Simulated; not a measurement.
Ir: single-point calculation

System: Ir (2 atoms in the cell).
Method: DFT, PBE, plane waves, PAW, no spin polarisation.

The structure derives from a Materials Project entry. Some settings of this run were made unusual or wrong on purpose.

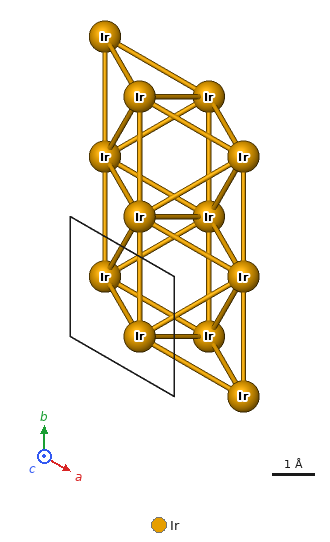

The input geometry (ball-and-stick view of the cell of the calculation, repeated 2 × 3 × 1, along the c axis). Near neighbours in the crystal (not all of them lie inside the picture): Ir has 12 Ir at 2.63 to 2.86 Å.

Input
```yaml
crystal:
  lattice:
    - [2.8614330104, 0.0, 0.0]
    - [-1.4307165052, 2.4780736782, 0.0]
    - [0.0, 0.0, 4.1053068]
  atoms:
    - { symbol: Ir, position: [0.6666666667, 0.3333333333, 0.75] }
    - { symbol: Ir, position: [0.3333333333, 0.6666666667, 0.25] }
basis:
  ecutwfc: 420
kpoints:
  mp_grid: { grid: [18, 18, 12] }
hamiltonian:
  xc: pbe
scf:
  occupations: { method: gaussian, width: 5.0 }
  max_iter: 100
output:
  forces: true
  eigenvalues: true
  stress: true
```

Run on 1 thread of AMD EPYC (Zen 3), 189 GiB of memory available, shared host.

Run as:
```bash
dft run input.yaml --threads 1 --pin off --max-ram 2560MiB --backend cpu --events-out ev --progress --plain --runs-dir out
```

The program's output
```
band count auto-derived: 33 (N_el = 34.0; filled up to band 17; 21 by the electrons, moments and atoms)
Engine: dft, x86_64-unknown-linux-gnu
Pseudopotentials: kind: paw
Pseudopotential: Ir, paw, valence charge 17, recommended cutoff 420 eV (normal), Ir.paw
Functional definition: PBE
  parameter kappa = 0.804
  parameter beta = 0.06672455060314922
  exchange = pbe_x(kappa = kappa, mu = beta*pi^2/3)
  correlation = pbe_c(beta = beta)
Crystal: 2 atoms, lattice volume = 29.110 Å³
Basis set: ecut = 420 eV, 577 PW (Γ), exchange–correlation on 40×40×60 points (8 copies of the dense FFT grid, shifted against one another)
Bands: 33, of which v1, the nominal top of the filled ones, is band 17 counted from 1 (16 counted from 0)
Symmetry: 24 space group operations
Space group: P63/mmc (ITA 194), of the structure as read, at distance tolerance 3.1e-5 Å
k-points: 259 of 3888
Non-local potential: Ir, projectors of the file, l = 0: 3, l = 1: 2, l = 2: 2, l = 3: 1
PAW form: soft (Blöchl's): semilocal exchange-correlation on the pseudo side does not see the compensation charge
PAW one-centre angular grid: Ir, 590 points (default); XC on 64 Gauss nodes
Initial density: superposition of atomic densities (neutral atoms: chi_scale 0, normalization atom), corrected by the library's trained network
Initial wavefunctions: pseudopotential atomic-orbital guess
Functional: x = pbe(κ = 0.804, μ = 0.2195149727645171), c = pbe(β = 0.06672455060314922)
SCF iter   1: F=—  HF=-23881.065298 eV  |F-HF|=—  |Δ(HF+E_count)|=         —  Δρ=1.86e-2  dr2=7.05e-2  ethr=1.77e-3  ⟨swp⟩=4.9  Hψ=36333  notcnv=0
preconditioner: auto → none  [metal: Δε(μ)=0.007 eV  Ē_g=21.112 eV  σ=5.000 eV  W_gap=0.00  n_scr=8 (ndim 8)  ℏωp=29.2 eV  f_vac=0.000  D(μ)=1.52/eV (n_scr^D=22)  sad-step TF]
SCF iter   2: F=—  HF=-23881.050637 eV  |F-HF|=—  |Δ(HF+E_count)|=   1.47e-2  Δρ=9.98e-3  dr2=2.10e-2  ethr=2.07e-4  ⟨swp⟩=1.0  Hψ=10619  notcnv=0
SCF iter   3: F=—  HF=-23881.045045 eV  |F-HF|=—  |Δ(HF+E_count)|=   5.59e-3  Δρ=6.33e-4  dr2=4.74e-5  ethr=6.18e-5  ⟨swp⟩=2.6  Hψ=13046  notcnv=0
SCF iter   4: F=—  HF=-23881.045068 eV  |F-HF|=—  |Δ(HF+E_count)|=   2.29e-5  Δρ=3.89e-5  dr2=3.21e-7  ethr=1.39e-7  ⟨swp⟩=2.4  Hψ=14219  notcnv=0
iter 5 did not close the SCF: its close was put off for the readings that it lacked (scf_convergence_deferred on its scf_iter line)
SCF iter   5: F=-23881.045068 eV  HF=-23881.045068 eV  |F-HF|=1.51e-9  |Δ(HF+E_count)|=   8.18e-8  Δρ=4.94e-6  dr2=2.31e-9  ethr=9.44e-10  ⟨swp⟩=2.6  Hψ=13559  notcnv=0
SCF iter   6: F=-23881.045068 eV  HF=-23881.045068 eV  |F-HF|=1.27e-10  |Δ(HF+E_count)|=   1.95e-9  Δρ=1.10e-6  dr2=2.27e-10  ethr=6.79e-12  ⟨swp⟩=2.1  Hψ=24563  notcnv=0
SCF 1 converged in 6 iterations: F = -23881.045068 eV  dr2 = 2.27e-10
  greatest PAW one-centre occupation: 1.000 electrons in one spin orbital (limit 2), on the Ir atom at site 1 (counted from 0), in its partial waves of l = 0
```

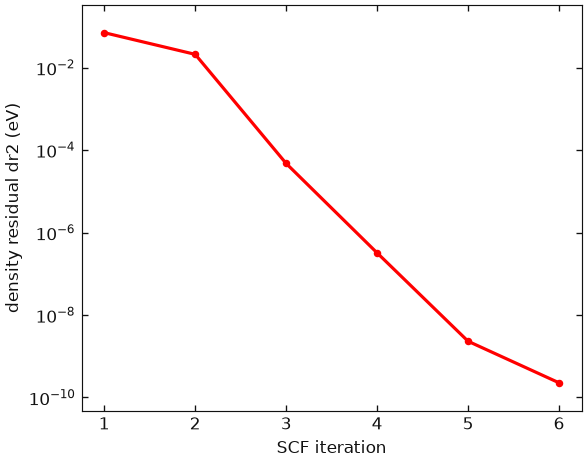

Convergence of the self-consistent field: density residual dr2 against the SCF iteration. The residual falls at every step.

```
SCF converged after 6 iterations
Free energy (F): -23881.045068 eV
Harris-Foulkes:  -23881.045068 eV  (|F-HF|=1.27e-10)
Internal energy: -23862.131472 eV  (E = F + TS)
E sigma→0 (E₀):  -23871.588270 eV
Entropy (-TS):   -18.913595 eV (-9456.798 meV/atom)
Fermi energy:    25.841787 eV
--- Per-component energies (eV) ---
  E_band       = -175.382430
  E_kinetic    = 1256.340270
  E_local      = -2227.323318  (includes V_loc(G=0)·N_el)
  E_nonlocal   = 150.755665
  E_hartree    = 855.953011
  E_xc         = -535.915496
  E_vxc        = -600.104721  (∫ρ·V_xc dr)
  E_paw        = -18449.409548  (= ΣΔE_a)
  E_vpaw       = -466.956147  (= ΣTr[D̂ρ^β])
  E_aug_tail   = 0.000134  (compensation charges beyond the density's cutoff)
  E_ewald      = -4912.532192
  E_smearing   = -18.913595  (= −TS)
  E_closure    = 0.000000  (closes the sum)
  Σ components = -23881.045068   (vs F -23881.045068, Δ=0.00e0)
--- Forces (eV/Å), atoms counted from 1 ---
  atom   1  Ir    -0.00000000    -0.00000000    -0.00000000
  atom   2  Ir     0.00000000     0.00000000     0.00000000
  max |Σ_I F_I| component: 9.25e-18 eV/Å
--- Stress (GPa, compression-positive) ---
       60.856015       0.000000      -0.000000
        0.000000      60.856015       0.000000
       -0.000000       0.000000      92.825855
  P = ⅓ Tr σ = 71.5126 GPa (715.126 kbar)
--- Band table (eV; the first three rows and the last of 259) ---
  k-point 0: bands = ["-67.4665", "-67.3658", "-24.9047", "-24.2619", "-24.2619", "-24.0602", "-24.0602", "-23.9388", "14.1035", "17.3448", "21.3345", "21.3345", "21.9416", "21.9416", "22.2777", "22.2777", "22.6227", "25.5045", "25.5045", "25.6617", "33.6555", "38.2430", "42.3471", "42.5622", "44.6228", "44.6228", "46.7714", "46.7714", "47.8634", "49.0525", "49.0525", "54.6840", "54.6840"]
  k-point 1: bands = ["-67.4648", "-67.3675", "-24.8890", "-24.2585", "-24.2585", "-24.0637", "-24.0637", "-23.9562", "14.1976", "17.3707", "21.1609", "21.1609", "22.1871", "22.1871", "22.2024", "22.2024", "22.5602", "25.2783", "25.5507", "25.5507", "34.1607", "38.0534", "42.1453", "42.7667", "44.1038", "44.1038", "47.4793", "47.4793", "48.4089", "48.6476", "48.6476", "54.9059", "54.9059"]
  k-point 2: bands = ["-67.4598", "-67.3726", "-24.8431", "-24.2485", "-24.2485", "-24.0738", "-24.0738", "-24.0069", "14.4749", "17.4367", "20.9227", "20.9227", "21.9516", "21.9516", "22.3819", "22.6972", "22.6972", "24.3626", "25.6442", "25.6442", "35.4515", "37.6885", "41.2301", "43.3287", "43.3287", "43.7849", "47.6666", "47.6666", "48.8176", "48.8176", "49.6840", "54.7559", "55.3054"]
  k-point 258: bands = ["-67.3924", "-67.3924", "-24.7147", "-24.7147", "-24.4088", "-24.4088", "-24.0696", "-24.0696", "18.9441", "18.9441", "19.8198", "19.8198", "21.1704", "21.1704", "23.0259", "23.0259", "25.0449", "25.0449", "31.5043", "31.5043", "33.0091", "33.0091", "34.4545", "34.4545", "44.3928", "44.3928", "45.8402", "45.8402", "48.2271", "48.2271", "54.3881", "54.3881", "55.1382"]
```

Outcome

```json
{"quantity": "outcome", "value": "converged"}
{"quantity": "space group (tolerance 0.01 Å)", "value": "P6₃/mmc (194)"}
{"quantity": "electrons treated", "value": "34"}
{"quantity": "free energy", "value": "−23881.0451 eV"}
{"quantity": "Fermi energy", "value": "25.842 eV"}
{"quantity": "gap on the k-point mesh", "value": "none (metallic)"}
{"quantity": "pressure", "value": "71.51 GPa"}
{"quantity": "largest force (length of the vector)", "value": "under 0.001 eV/Å"}
{"quantity": "wall time", "value": "21 s"}
{"quantity": "peak memory", "value": "0.46 GiB"}
```

What went wrong

This input holds a deliberate fault: a smearing of electronvolts (`scf.occupations`). So wide a smearing fills empty bands and washes out gaps and moments. The run converged all the same; its numbers are those of the faulty input and shouldn't be used.
